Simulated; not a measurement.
## C$_{2}$H$_{9}$InSi: molecular dynamics (part 1 of 2)

The run: molecular dynamics of C$_{2}$H$_{9}$InSi, SMILES C[CH]([SiH3])[InH2]. Method and program: RKS r2SCAN-d3bjatm/def2-SVP.

The geometry comes from this level: PBE0-D4/def2-TZVP. Figures and captions count atoms from 1; the log counts them from 0 in places.

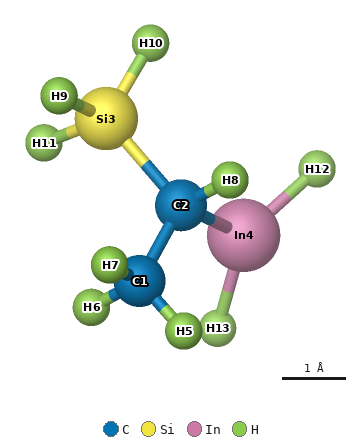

The starting structure (ball-and-stick view, seen at a tilt; atoms are numbered from 1 in the order of the input). Sticks mark near contacts. Bond lengths as drawn: C–C 1.53 Å, C–H 1.09 to 1.10 Å, C–In 2.18 Å, C–Si 1.86 Å, H–In 1.73 Å and H–Si 1.49 Å.

## The input
```yaml
crystal:
  periodic: [false, false, false]
  atoms:
    - {symbol: C, position_ang: [-1.407853, 0.162752, 0.712344]}
    - {symbol: C, position_ang: [-0.323271, -0.279131, -0.273852]}
    - {symbol: Si, position_ang: [1.118720, -1.102097, 0.573938]}
    - {symbol: In, position_ang: [0.418849, 1.356596, -1.501253]}
    - {symbol: H, position_ang: [-2.270039, 0.612733, 0.212223]}
    - {symbol: H, position_ang: [-1.029158, 0.906623, 1.419247]}
    - {symbol: H, position_ang: [-1.784627, -0.678819, 1.305197]}
    - {symbol: H, position_ang: [-0.719325, -1.011832, -0.988167]}
    - {symbol: H, position_ang: [0.685189, -2.216172, 1.467391]}
    - {symbol: H, position_ang: [2.081158, -1.643568, -0.426453]}
    - {symbol: H, position_ang: [1.855070, -0.118596, 1.422658]}
    - {symbol: H, position_ang: [1.288775, 1.044819, -2.959456]}
    - {symbol: H, position_ang: [0.086512, 2.966695, -0.963827]}
basis:
  gaussian: {orbitals: def2-SVP}
hamiltonian: {xc: {name: r2SCAN}, dispersion: d3bjatm}
md: {timestep: 1 fs, n_steps: 20, ensemble: nvt_langevin, temperature: 1000, initial_velocities: maxwell_boltzmann, friction: 0.01, seed: 558}
```

Launched with:
```bash
dft run in.yaml --threads 4 --pin off --events-out ev --progress --plain --max-ram 10444MiB
```

## The program's output
```
Functional definition: r2SCAN
  name "r2SCAN"
  cite "Furness, Kaplan, Ning, Perdew & Sun, J. Phys. Chem. Lett. 11, 8208 (2020) doi:10.1021/acs.jpclett.0c02405"
  cite "Furness, Kaplan, Ning, Perdew & Sun, J. Phys. Chem. Lett. 11, 9248 (2020) doi:10.1021/acs.jpclett.0c03077"
  parent r2scan
  parameter k0 = 0.174
  parameter k1 = 0.065
  parameter a1 = 4.9479
  exchange = r2scan_x(k0 = k0, k1 = k1, a1 = a1)
  correlation = r2scan_c
1350 factors; their error is unknown
mean field evaluation 1: about -15257.6218 eV, gradient 5.8e1 eV
mean field evaluation 2: about -15225.7948 eV, gradient 1.1e2 eV
mean field evaluation 4: about -15266.5929 eV, gradient 7.6e0 eV
mean field evaluation 8: about -15266.7667 eV, gradient 3.2e-1 eV
mean field evaluation 16: about -15266.7056 eV, gradient 1.8e-4 eV
mean field -15266.70559577 eV, -561.0410824998 hartree, gradient 1.8e-5 eV, S^2 0.000000; 0 other end points of the search recorded, 0 dependent functions left out
the calculation of the forces begins
reference -15266.70561177 eV, -561.0410830878 hartree; 28, 28 occupied and 89, 89 virtual orbitals, 1350 factors
md step     0: t =     0.00 fs  T =   923.1 K  F+E_penalty+E_count = -15266.79038850 eV  E_kin = 1.551120 eV  (29 SCF iters)
these checks for a lower state are left out or cut short: starts, cluster_reference, orbital_swaps, neighbouring_geometries, increment
1350 factors; their error is unknown
mean field -15266.62452744 eV, -561.0381032936 hartree, gradient 1.4e-5 eV, S^2 0.000000; 0 other end points of the search recorded, 0 dependent functions left out
[... from here on the field's lines of each further geometry are left out, up to the last ...]
md step     1: t =     1.00 fs  T =   880.7 K  F+E_penalty+E_count = -15266.70916781 eV  E_kin = 1.479957 eV  (29 SCF iters, 3 dispersion substeps)
md step     2: t =     2.00 fs  T =   760.7 K  F+E_penalty+E_count = -15266.49135610 eV  E_kin = 1.278270 eV  (28 SCF iters, 3 dispersion substeps)
md step     3: t =     3.00 fs  T =   720.0 K  F+E_penalty+E_count = -15266.29773015 eV  E_kin = 1.209844 eV  (30 SCF iters, 3 dispersion substeps)
md step     4: t =     4.00 fs  T =   665.3 K  F+E_penalty+E_count = -15266.22813704 eV  E_kin = 1.117916 eV  (29 SCF iters, 3 dispersion substeps)
md step     5: t =     5.00 fs  T =   716.7 K  F+E_penalty+E_count = -15266.28861538 eV  E_kin = 1.204397 eV  (28 SCF iters, 3 dispersion substeps)
md step     6: t =     6.00 fs  T =   764.7 K  F+E_penalty+E_count = -15266.37244072 eV  E_kin = 1.285008 eV  (29 SCF iters, 3 dispersion substeps)
md step     7: t =     7.00 fs  T =   793.4 K  F+E_penalty+E_count = -15266.37230717 eV  E_kin = 1.333130 eV  (28 SCF iters, 3 dispersion substeps)
md step     8: t =     8.00 fs  T =   767.3 K  F+E_penalty+E_count = -15266.30105774 eV  E_kin = 1.289347 eV  (28 SCF iters, 3 dispersion substeps)
md step     9: t =     9.00 fs  T =   784.6 K  F+E_penalty+E_count = -15266.29403216 eV  E_kin = 1.318404 eV  (29 SCF iters, 3 dispersion substeps)
md step    10: t =    10.00 fs  T =   833.0 K  F+E_penalty+E_count = -15266.39270593 eV  E_kin = 1.399827 eV  (29 SCF iters, 3 dispersion substeps)
md step    11: t =    11.00 fs  T =   837.4 K  F+E_penalty+E_count = -15266.45693162 eV  E_kin = 1.407114 eV  (29 SCF iters, 3 dispersion substeps)
md step    12: t =    12.00 fs  T =   748.8 K  F+E_penalty+E_count = -15266.41396117 eV  E_kin = 1.258290 eV  (28 SCF iters, 3 dispersion substeps)
md step    13: t =    13.00 fs  T =   694.0 K  F+E_penalty+E_count = -15266.31119849 eV  E_kin = 1.166251 eV  (28 SCF iters, 3 dispersion substeps)
md step    14: t =    14.00 fs  T =   653.2 K  F+E_penalty+E_count = -15266.22416702 eV  E_kin = 1.097624 eV  (30 SCF iters, 3 dispersion substeps)
md step    15: t =    15.00 fs  T =   633.6 K  F+E_penalty+E_count = -15266.19948330 eV  E_kin = 1.064630 eV  (30 SCF iters, 3 dispersion substeps)
md step    16: t =    16.00 fs  T =   739.1 K  F+E_penalty+E_count = -15266.24459203 eV  E_kin = 1.242038 eV  (30 SCF iters, 3 dispersion substeps)
md step    17: t =    17.00 fs  T =   852.9 K  F+E_penalty+E_count = -15266.29281632 eV  E_kin = 1.433269 eV  (29 SCF iters, 3 dispersion substeps)
md step    18: t =    18.00 fs  T =   807.4 K  F+E_penalty+E_count = -15266.25823221 eV  E_kin = 1.356802 eV  (29 SCF iters, 3 dispersion substeps)
md step    19: t =    19.00 fs  T =   679.4 K  F+E_penalty+E_count = -15266.14961721 eV  E_kin = 1.141632 eV  (28 SCF iters, 3 dispersion substeps)
the calculation of the forces begins
reference -15265.98645816 eV, -561.0146546802 hartree; 28, 28 occupied and 89, 89 virtual orbitals, 1350 factors
1350 factors; their error is unknown
mean field evaluation 160: about -15266.0453 eV, gradient 2.4e-1 eV
mean field -15265.98644244 eV, -561.0146541023 hartree, gradient 2.7e-5 eV, S^2 0.000000; 1 other end points of the search recorded, 0 dependent functions left out
the calculation of the forces begins
reference -15265.98645816 eV, -561.0146546802 hartree; 28, 28 occupied and 89, 89 virtual orbitals, 1350 factors
md step    20: t =    20.00 fs  T =   636.3 K  F+E_penalty+E_count = -15266.06986845 eV  E_kin = 1.069207 eV  (29 SCF iters, 3 dispersion substeps)
```

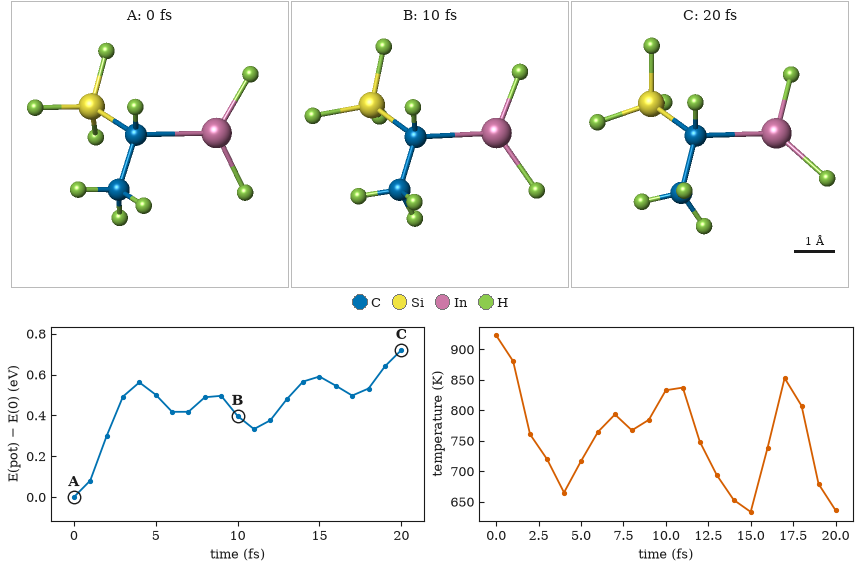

Frames of the molecular dynamics (ball-and-stick, seen at a tilt) above the curves, on which the letters mark them. The trajectory kept here has 21 frames over 20 fs. The temperature starts at 923 K, ranges from 634 to 923 K and averages 738 K over the second half. The potential energy ends 0.721 eV above its first value. After an unweighted best fit of the last frame on the first, the root-mean-square displacement is 0.62 Å, and H12 has moved furthest (1.14 Å).

```
Total energy: -15266.06988417 eV, -561.0177205296 hartree
Atom 0 at    -1.498825     0.186210     0.676286 Å, force     1.771125    -0.324976    -2.557788 eV/Å
Atom 1 at    -0.290626    -0.278038    -0.273486 Å, force    -0.386951     0.724292     0.743600 eV/Å
Atom 2 at     1.197491    -1.185646     0.467701 Å, force     0.818058    -0.212314    -1.065059 eV/Å
Atom 3 at     0.404368     1.368359    -1.498743 Å, force     0.456527     0.309585    -1.025963 eV/Å
Atom 4 at    -2.397940    -0.126613     0.215641 Å, force    -1.496299    -0.078595    -0.957887 eV/Å
Atom 5 at    -1.576399     1.233757     0.920003 Å, force     0.226363     0.774629    -0.069704 eV/Å
Atom 6 at    -1.523100    -0.348739     1.557783 Å, force     0.347539    -1.403973     2.622396 eV/Å
Atom 7 at    -0.545968    -1.042762    -1.057969 Å, force    -0.445382     0.498427     0.526098 eV/Å
Atom 8 at     0.733935    -1.940802     1.629701 Å, force    -0.014979    -0.240789     0.736943 eV/Å
Atom 9 at     1.503919    -2.234498    -0.613725 Å, force     0.116136     0.421629     0.475096 eV/Å
Atom 10 at     2.576110    -0.487212     0.757674 Å, force    -1.152201    -0.237583    -0.068419 eV/Å
Atom 11 at     1.991651     1.016097    -2.335075 Å, force    -0.661391     0.314105     0.358755 eV/Å
Atom 12 at    -0.565866     2.840479    -1.872266 Å, force     0.421455    -0.544438     0.281932 eV/Å
Dipole moment:    -0.286415     0.099816     0.101855 e Å
```

## Trajectory as extended XYZ (Å, eV, eV/Å), 21 frames, from step=0 to step=20
```
13
Properties=species:S:1:pos:R:3:forces:R:3 step=0 time_fs=0.0 energy=-15266.79039 temperature=923.1
C    -1.4079    0.1628    0.7123    0.1083  -0.0348  -0.1222
C    -0.3233   -0.2791   -0.2739   -0.0246   0.1088   0.1312
Si    1.1187   -1.1021    0.5739    0.1288  -0.0461   0.0137
In    0.4188    1.3566   -1.5013    0.0400   0.1159  -0.0992
H    -2.2700    0.6127    0.2122   -0.2558   0.1290  -0.1303
H    -1.0292    0.9066    1.4192    0.0937   0.2143   0.2137
H    -1.7846   -0.6788    1.3052   -0.1221  -0.2287   0.1730
H    -0.7193   -1.0118   -0.9882   -0.1154  -0.2285  -0.2333
H     0.6852   -2.2162    1.4674   -0.0418  -0.1041   0.0839
H     2.0812   -1.6436   -0.4265    0.0889  -0.0570  -0.0796
H     1.8551   -0.1186    1.4227    0.0684   0.0796   0.0875
H     1.2888    1.0448   -2.9595    0.0441  -0.0166  -0.0651
H     0.0865    2.9667   -0.9638   -0.0125   0.0679   0.0268
13
Properties=species:S:1:pos:R:3:forces:R:3 step=1 time_fs=1.0 energy=-15266.70917 temperature=880.7
C    -1.4049    0.1549    0.7067   -1.2206   0.7035   0.8681
C    -0.3263   -0.2750   -0.2673    0.2152   0.2432   0.2529
Si    1.1213   -1.1042    0.5699    0.4722   0.4087  -0.2238
In    0.4185    1.3569   -1.5001   -0.0443   0.4200  -0.0390
H    -2.3144    0.6214    0.1989    0.7921  -0.6259   0.4252
H    -1.0461    0.9740    1.3982   -0.1856  -0.7042  -0.3406
H    -1.7760   -0.7080    1.3568    0.2819   0.8600  -0.5835
H    -0.7231   -1.0104   -0.9624   -0.1786  -0.4695  -0.5246
H     0.6954   -2.1853    1.4663   -0.1738  -0.4428   0.3555
H     2.0436   -1.6608   -0.4671    0.0472  -0.0489   0.0055
H     1.9204   -0.1298    1.4010   -0.1100  -0.0661  -0.0813
H     1.3253    1.0248   -2.9363    0.0225   0.0215  -0.0199
H     0.0374    2.9992   -0.9774    0.0817  -0.2996  -0.0946
13
Properties=species:S:1:pos:R:3:forces:R:3 step=2 time_fs=2.0 energy=-15266.49136 temperature=760.7
C    -1.4027    0.1475    0.7004   -2.0712   1.4020   1.7200
C    -0.3283   -0.2713   -0.2600    0.3275   0.1806   0.1217
Si    1.1234   -1.1065    0.5657    0.7987   0.6771  -0.5055
In    0.4180    1.3571   -1.4994   -0.1300   0.6368   0.0152
H    -2.3509    0.6246    0.1921    1.4096  -1.0929   0.6811
H    -1.0634    1.0347    1.3719   -0.3343  -1.4394  -0.6457
H    -1.7651   -0.7292    1.4023    0.5005   1.5308  -1.1127
H    -0.7308   -1.0137   -0.9420   -0.1240  -0.5160  -0.6212
H     0.7034   -2.1584    1.4723   -0.2681  -0.6875   0.5618
H     2.0077   -1.6817   -0.5087   -0.0410  -0.0054   0.1585
H     1.9794   -0.1420    1.3736   -0.2492  -0.1589  -0.1913
H     1.3626    1.0061   -2.9076    0.0183   0.0473  -0.0117
H    -0.0088    3.0270   -0.9982    0.1633  -0.5745  -0.1703
13
Properties=species:S:1:pos:R:3:forces:R:3 step=3 time_fs=3.0 energy=-15266.29773 temperature=720.0
C    -1.4031    0.1410    0.6935   -2.5698   1.8678   2.3121
C    -0.3301   -0.2672   -0.2522    0.3295  -0.0821  -0.2265
Si    1.1255   -1.1091    0.5612    1.0191   0.7712  -0.6683
In    0.4175    1.3575   -1.4987   -0.1736   0.7411  -0.0137
H    -2.3779    0.6168    0.1951    1.6693  -1.3251   0.6839
H    -1.0838    1.0811    1.3317   -0.3456  -1.8307  -0.6192
H    -1.7517   -0.7404    1.4364    0.5920   1.8805  -1.4112
H    -0.7445   -1.0206   -0.9251    0.0527  -0.3869  -0.5574
H     0.7057   -2.1391    1.4837   -0.2945  -0.7666   0.6438
H     1.9705   -1.7059   -0.5462   -0.1077   0.0420   0.3035
H     2.0343   -0.1540    1.3445   -0.3850  -0.2473  -0.2825
H     1.4025    0.9912   -2.8815   -0.0131   0.0755   0.0355
H    -0.0537    3.0456   -1.0281    0.2264  -0.7394  -0.1999
13
Properties=species:S:1:pos:R:3:forces:R:3 step=4 time_fs=4.0 energy=-15266.22814 temperature=665.3
C    -1.4072    0.1354    0.6877   -2.6295   2.1405   2.6291
C    -0.3323   -0.2627   -0.2445    0.3107  -0.4214  -0.6398
Si    1.1288   -1.1119    0.5567    1.0860   0.6681  -0.6992
In    0.4169    1.3579   -1.4981   -0.1654   0.7708  -0.1188
H    -2.3891    0.5986    0.2087    1.5617  -1.3692   0.4767
H    -1.1062    1.1108    1.2815   -0.2723  -1.9254  -0.3697
H    -1.7323   -0.7371    1.4551    0.5518   1.9299  -1.4520
H    -0.7577   -1.0270   -0.9143    0.2692  -0.1915  -0.4212
H     0.6991   -2.1290    1.4991   -0.2327  -0.6533   0.5643
H     1.9343   -1.7331   -0.5794   -0.1594   0.0970   0.4450
H     2.0862   -0.1669    1.3150   -0.5111  -0.3275  -0.3476
H     1.4452    0.9787   -2.8608   -0.0881   0.1156   0.1379
H    -0.0982    3.0565   -1.0637    0.2791  -0.8336  -0.2047
13
Properties=species:S:1:pos:R:3:forces:R:3 step=5 time_fs=5.0 energy=-15266.28861 temperature=716.7
C    -1.4144    0.1318    0.6841   -2.1615   2.1786   2.6788
C    -0.3339   -0.2583   -0.2378    0.2424  -0.7556  -1.0262
Si    1.1336   -1.1145    0.5519    0.9986   0.3677  -0.6462
In    0.4163    1.3580   -1.4979   -0.1532   0.7640  -0.2072
H    -2.3836    0.5702    0.2319    1.0224  -1.2148   0.0551
H    -1.1304    1.1231    1.2282   -0.1185  -1.7000   0.0154
H    -1.7071   -0.7119    1.4630    0.4048   1.6442  -1.2287
H    -0.7664   -1.0313   -0.9133    0.4820   0.0361  -0.2244
H     0.6887   -2.1260    1.5206   -0.0995  -0.3964   0.3419
H     1.8984   -1.7620   -0.6110   -0.2000   0.1611   0.5937
H     2.1331   -0.1838    1.2833   -0.5876  -0.3584  -0.3665
H     1.4842    0.9667   -2.8387   -0.1492   0.1502   0.2106
H    -0.1393    3.0602   -1.1008    0.3194  -0.8766  -0.1963
13
Properties=species:S:1:pos:R:3:forces:R:3 step=6 time_fs=6.0 energy=-15266.37244 temperature=764.7
C    -1.4232    0.1312    0.6830   -1.1057   1.9433   2.4111
C    -0.3344   -0.2545   -0.2328    0.1227  -1.0392  -1.2974
Si    1.1392   -1.1169    0.5469    0.7907  -0.0038  -0.5696
In    0.4153    1.3579   -1.4977   -0.1692   0.7731  -0.2593
H    -2.3682    0.5310    0.2557    0.0291  -0.8647  -0.5271
H    -1.1524    1.1220    1.1749    0.0792  -1.1405   0.4716
H    -1.6749   -0.6680    1.4672    0.1701   1.0375  -0.7263
H    -0.7672   -1.0371   -0.9179    0.6461   0.2697  -0.0077
H     0.6789   -2.1242    1.5459    0.0468  -0.1203   0.0805
H     1.8621   -1.7902   -0.6370   -0.2074   0.2033   0.6988
H     2.1749   -0.2082    1.2471   -0.5884  -0.3116  -0.3248
H     1.5170    0.9606   -2.8129   -0.1671   0.1648   0.2260
H    -0.1770    3.0632   -1.1429    0.3530  -0.9116  -0.1759
```

Time and hardware: the run behind this (13 atoms in its input) took 54 s of wall time on 4 threads of Arm Neoverse V1. The host was shared, so the time is rough. The program was a development build.
